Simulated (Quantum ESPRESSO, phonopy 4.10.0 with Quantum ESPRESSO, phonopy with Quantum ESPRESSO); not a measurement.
# ThSi2 (P6/mmm): zone-centre modes from displaced atoms

Is this structure of ThSi2 (P6/mmm) stable at the zone centre?

Method: DFT LDA, scalar-relativistic, plane waves, norm-conserving (PseudoDojo; actinides from the unnamed code's generator) pseudopotentials, in Quantum ESPRESSO 7.5.

## 1. Set-up

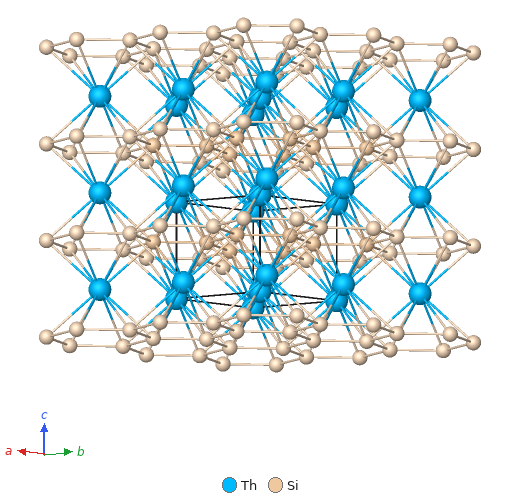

The starting structure, seen from a free direction (thorium blue, silicon light orange). 2×2×2 cells are drawn. Some periodic images of atoms are drawn too.

Structure file:

```
CELL_PARAMETERS angstrom
3.98500 0.00000 0.00000
-1.99250 3.45111 0.00000
0.00000 0.00000 4.22000
ATOMIC_POSITIONS crystal
Th 0.00000 0.00000 0.00000
Si 0.33333 0.66667 0.50000
Si 0.66667 0.33333 0.50000
```

## 2. Forces on displaced atoms, Quantum ESPRESSO LDA

At the zone centre all cells move alike, so single atoms of the unit cell are moved, by 0.02 Å along the few directions that symmetry leaves unlike. Plane waves with NC (PseudoDojo; actinides from the unnamed code's generator) potentials: the basis doesn't move with the atoms and converges with the cutoff.

forces.py reads:

```python
import os
import numpy as np
from ase.io import read, write
from ase.calculators.espresso import Espresso, EspressoProfile
from glob import glob

def calculator(label):
    return Espresso(profile=EspressoProfile(command='mpirun -n 4 pw.x -nk 4', pseudo_dir=os.path.abspath('pseudo')), directory=label,
                    pseudopotentials={'Th': 'Th.upf', 'Si': 'Si.upf'}, kpts=(12, 12, 10),
                    input_data=dict(ecutwfc=122.0, ecutrho=488.0, occupations='smearing', smearing='mv', degauss=0.01, conv_thr=1e-10,
                                    mixing_beta=0.7, electron_maxstep=200, tprnfor=True, tstress=False))

forces = []
for name in sorted(glob('POSCAR-*')):
    atoms = read(name, format='vasp')
    atoms.calc = calculator(name.replace('POSCAR', 'disp'))
    forces.append(atoms.get_forces())
    print(name, 'energy', round(atoms.get_potential_energy(), 6), 'eV  largest force', round(float(abs(forces[-1]).max()), 5), 'eV/A', flush=True)
np.save('forces.npy', np.array(forces))
```

POSCAR reads:

```
Th Si
 1.0000000000000000
     3.9849999999999999    0.0000000000000000    0.0000000000000000
    -1.9924999999999999    3.4511112300000000    0.0000000000000000
     0.0000000000000000    0.0000000000000000    4.2199999999999998
 Th  Si 
   1   2
Direct
  0.0000000000000000  0.0000000000000000  0.0000000000000000
  0.3333333300000000  0.6666666700000001  0.5000000000000000
  0.6666666700000000  0.3333333300000000  0.5000000000000000
```

displace.py reads:

```python
import phonopy
from ase.io import read
from phonopy.structure.atoms import PhonopyAtoms
from phonopy.interface.calculator import write_supercells_with_displacements

atoms = read('POSCAR')  # phonopy holds no masses for these elements
cell = PhonopyAtoms(symbols=atoms.get_chemical_symbols(), cell=atoms.cell[:], scaled_positions=atoms.get_scaled_positions(), masses=atoms.get_masses())
ph = phonopy.Phonopy(cell, supercell_matrix=[1, 1, 1], primitive_matrix='P')
ph.generate_displacements(distance=0.02)
write_supercells_with_displacements('vasp', ph.supercell, ph.supercells_with_displacements)
ph.save('phonopy_disp.yaml')
print(len(ph.supercells_with_displacements), 'displaced supercells of', len(ph.supercell), 'atoms')
```

The run is started by

```sh
> python displace.py
> python forces.py
```

The program printed:

```text
POSCAR-001 energy -12039.469252 eV  largest force 0.16449 eV/A
POSCAR-002 energy -12039.469352 eV  largest force 0.16671 eV/A
```

Run time: 28 min. Hardware: 4 MPI ranks of Arm Neoverse V1, shared host; 1.9 h of CPU time.

The largest force component is 0.17 eV/Å.

## 3. From forces to phonons, Quantum ESPRESSO LDA

Forces over shifts give the constants, symmetry fills in the rest, and the drift of the forces is removed so that the acoustic modes vanish at Γ.

phonons.py reads:

```python
import numpy as np
import phonopy

ph = phonopy.load('phonopy_disp.yaml', produce_fc=False, is_nac=False)
f = np.load('forces.npy')
ph.forces = f - f.mean(axis=1, keepdims=True)
ph.produce_force_constants()
ph.symmetrize_force_constants()
ph.run_qpoints([[0, 0, 0]])
print('THz', np.round(ph.qpoints.frequencies[0], 3))
ph.set_irreps([0, 0, 0], degeneracy_tolerance=0.05)
ph.show_irreps()
```

The run is started by

```sh
> python phonons.py
```

The program printed:

```text
THz [-0.    -0.     0.     5.053  5.366  5.366  7.817 13.716 13.716]

-------------------------------
  Irreducible representations
-------------------------------
q-point: [0. 0. 0.]
Point group: 6/mmm
Point group at q-point: 6/mmm

Original rotation matrices:

     1         2         3         4         5         6
 --------  --------  --------  --------  --------  --------
  1  0  0  -1  0  0   1 -1  0  -1  1  0   0 -1  0   0  1  0
  0  1  0   0 -1  0   1  0  0  -1  0  0   1 -1  0  -1  1  0
  0  0  1   0  0 -1   0  0  1   0  0 -1   0  0  1   0  0 -1

     7         8         9        10        11        12
 --------  --------  --------  --------  --------  --------
 -1  0  0   1  0  0  -1  1  0   1 -1  0   0  1  0   0 -1  0
  0 -1  0   0  1  0  -1  0  0   1  0  0  -1  1  0   1 -1  0
  0  0  1   0  0 -1   0  0  1   0  0 -1   0  0  1   0  0 -1

    13        14        15        16        17        18
 --------  --------  --------  --------  --------  --------
  0 -1  0   0  1  0  -1  0  0   1  0  0  -1  1  0   1 -1  0
 -1  0  0   1  0  0  -1  1  0   1 -1  0   0  1  0   0 -1  0
  0  0 -1   0  0  1   0  0 -1   0  0  1   0  0 -1   0  0  1

    19        20        21        22        23        24
 --------  --------  --------  --------  --------  --------
  0  1  0   0 -1  0   1  0  0  -1  0  0   1 -1  0  -1  1  0
  1  0  0  -1  0  0   1 -1  0  -1  1  0   0 -1  0   0  1  0
  0  0 -1   0  0  1   0  0 -1   0  0  1   0  0 -1   0  0  1

Transformation matrix:

 1.000 -0.000  0.000
 0.000  1.000  0.000
 0.000  0.000  1.000

Rotation matrices after transformation matrix:

     E         i        C6        S3        C3        S6
 --------  --------  --------  --------  --------  --------
  1  0  0  -1  0  0   1 -1  0  -1  1  0   0 -1  0   0  1  0
  0  1  0   0 -1  0   1  0  0  -1  0  0   1 -1  0  -1  1  0
  0  0  1   0  0 -1   0  0  1   0  0 -1   0  0  1   0  0 -1

    C2        sgh       C3        S6        C6        S3
 --------  --------  --------  --------  --------  --------
 -1  0  0   1  0  0  -1  1  0   1 -1  0   0  1  0   0 -1  0
  0 -1  0   0  1  0  -1  0  0   1  0  0  -1  1  0   1 -1  0
  0  0  1   0  0 -1   0  0  1   0  0 -1   0  0  1   0  0 -1

   C2''       sgv       C2'       sgd      C2''       sgv
 --------  --------  --------  --------  --------  --------
  0 -1  0   0  1  0  -1  0  0   1  0  0  -1  1  0   1 -1  0
 -1  0  0   1  0  0  -1  1  0   1 -1  0   0  1  0   0 -1  0
  0  0 -1   0  0  1   0  0 -1   0  0  1   0  0 -1   0  0  1

    C2'       sgd      C2''       sgv       C2'       sgd
 --------  --------  --------  --------  --------  --------
  0  1  0   0 -1  0   1  0  0  -1  0  0   1 -1  0  -1  1  0
  1  0  0  -1  0  0   1 -1  0  -1  1  0   0 -1  0   0  1  0
  0  0 -1   0  0  1   0  0 -1   0  0  1   0  0 -1   0  0  1

Character table:

  1 (  -0.000): Not found. Try adjusting tolerance value in IRREPS.
    ( 3,   0.0) ( 3, 180.0) ( 2,   0.0) ( 2, 180.0) ( 0,   0.0) ( 0,   0.0)
    ( 1, 180.0) ( 1,   0.0) ( 0,   0.0) ( 0,   0.0) ( 2,   0.0) ( 2, 180.0)
    ( 1, 180.0) ( 1,   0.0) ( 1, 180.0) ( 1,   0.0) ( 1, 180.0) ( 1,   0.0)
    ( 1, 180.0) ( 1,   0.0) ( 1, 180.0) ( 1,   0.0) ( 1, 180.0) ( 1,   0.0)

  4 (   5.053): B1g
    ( 1,   0.0) ( 1,   0.0) ( 1, 180.0) ( 1, 180.0) ( 1,   0.0) ( 1,   0.0)
    ( 1, 180.0) ( 1, 180.0) ( 1,   0.0) ( 1,   0.0) ( 1, 180.0) ( 1, 180.0)
    ( 1, 180.0) ( 1, 180.0) ( 1,   0.0) ( 1,   0.0) ( 1, 180.0) ( 1, 180.0)
    ( 1,   0.0) ( 1,   0.0) ( 1, 180.0) ( 1, 180.0) ( 1,   0.0) ( 1,   0.0)

  5 (   5.366): E1u
    ( 2,   0.0) ( 2, 180.0) ( 1,   0.0) ( 1, 180.0) ( 1, 180.0) ( 1,   0.0)
    ( 2, 180.0) ( 2,   0.0) ( 1, 180.0) ( 1,   0.0) ( 1,   0.0) ( 1, 180.0)
    ( 0,   0.0) ( 0,   0.0) ( 0,   0.0) ( 0,   0.0) ( 0,   0.0) ( 0,   0.0)
    ( 0,   0.0) ( 0,   0.0) ( 0,   0.0) ( 0,   0.0) ( 0,   0.0) ( 0,   0.0)

  7 (   7.817): A2u
    ( 1,   0.0) ( 1, 180.0) ( 1,   0.0) ( 1, 180.0) ( 1,   0.0) ( 1, 180.0)
    ( 1,   0.0) ( 1, 180.0) ( 1,   0.0) ( 1, 180.0) ( 1,   0.0) ( 1, 180.0)
    ( 1, 180.0) ( 1,   0.0) ( 1, 180.0) ( 1,   0.0) ( 1, 180.0) ( 1,   0.0)
    ( 1, 180.0) ( 1,   0.0) ( 1, 180.0) ( 1,   0.0) ( 1, 180.0) ( 1,   0.0)

  8 (  13.716): E2g
    ( 2,   0.0) ( 2,   0.0) ( 1, 180.0) ( 1, 180.0) ( 1, 180.0) ( 1, 180.0)
    ( 2,   0.0) ( 2,   0.0) ( 1, 180.0) ( 1, 180.0) ( 1, 180.0) ( 1, 180.0)
    ( 0,   0.0) ( 0,   0.0) ( 0,   0.0) ( 0,   0.0) ( 0,   0.0) ( 0,   0.0)
    ( 0,   0.0) ( 0,   0.0) ( 0,   0.0) ( 0,   0.0) ( 0,   0.0) ( 0,   0.0)
```

Worked out from the results:

```yaml
highest_optical_zone_centre_mode_no_lo_to_term: 457.5 cm⁻¹
lowest_optical_zone_centre_mode: 168.5 cm⁻¹
```

No LO-TO term; unit eigenvectors of the mass-weighted matrix. The modes at Γ (shares of kinetic energy by element, %):

```tsv
mode	frequency (cm⁻¹)	Th %	Si %
1	0.0	81	19
2	0.0	81	19
3	0.0	81	19
4	168.5	0	100
5	179.0	19	81
6	179.0	19	81
7	260.8	19	81
8	457.5	0	100
9	457.5	0	100
```

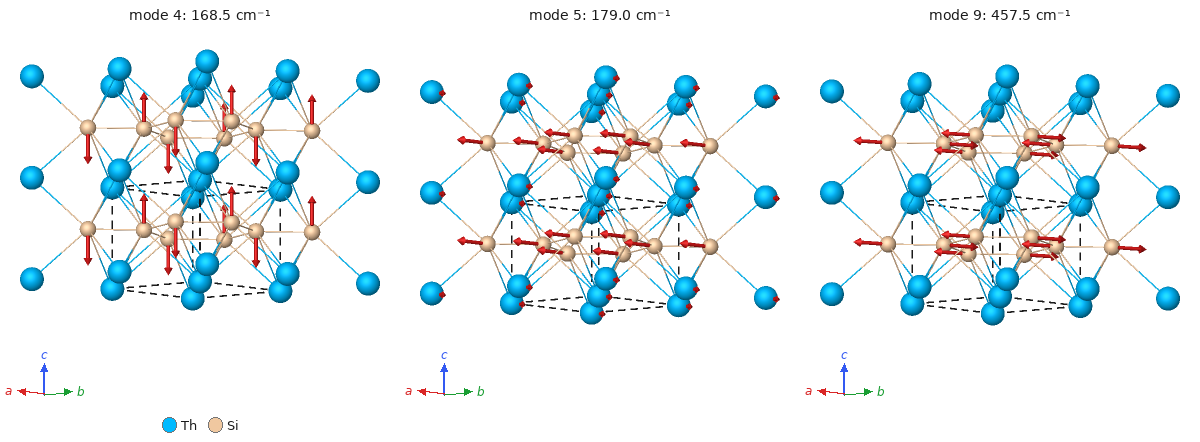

Displacement patterns of modes 4, 5 and 9 at Γ; arrows are exaggerated. 2×2×2 cells are drawn. Some periodic images of atoms are drawn too.

The lowest optical mode at Γ lies at 169 cm⁻¹.

## 4. Forces on displaced atoms: too few iterations

One setting is spoiled on purpose, to see what the program and the frequencies make of it.

forces.py: that of step 2 with these lines changed.

```diff
@@ -10,3 +10,3 @@
                     input_data=dict(ecutwfc=122.0, ecutrho=488.0, occupations='smearing', smearing='mv', degauss=0.01, conv_thr=1e-10,
-                                    mixing_beta=0.7, electron_maxstep=200, tprnfor=True, tstress=False))
+                                    mixing_beta=0.7, electron_maxstep=4, tprnfor=True, tstress=False))
```

POSCAR is that of step 2.

displace.py is that of step 2.

The run is started by

```sh
> python displace.py
> python forces.py
```

The program printed:

```text
AssertionError
```

Wall time 4.2 min (4 MPI ranks).

The run stopped without converging: “AssertionError”.

The fault: too few iterations.

The loop was cut before its tolerance; more steps or better mixing are needed.

## 5. What came out

```json
{"highest optical zone-centre mode (no LO-TO term) (first level)": "457.5 cm⁻¹"}
```

In words: With Quantum ESPRESSO LDA the optical modes of ThSi2 at the zone centre run from 169 to 458 cm⁻¹, so it is stable at Γ. These are harmonic frequencies in the cell as listed, which was not relaxed: anharmonic shifts and linewidths are left out, and soft modes can hang on that cell. Spin-orbit coupling is left out, which can matter for the heavy elements here. In a metal the frequencies hang on the k mesh and the smearing, most of all near Kohn anomalies.

[Host names and launcher messages were left out of these logs when they were recorded.]

[Logs are printed without paths, hosts, clocks, repeated set-up lines and the standing remarks that a program may print on its own settings, such as how far it seeks lower states.]

[Hosts, paths, dates, database ids (printed as entryN), source tags and the programs' standing remarks are cut or masked in the printed files.]
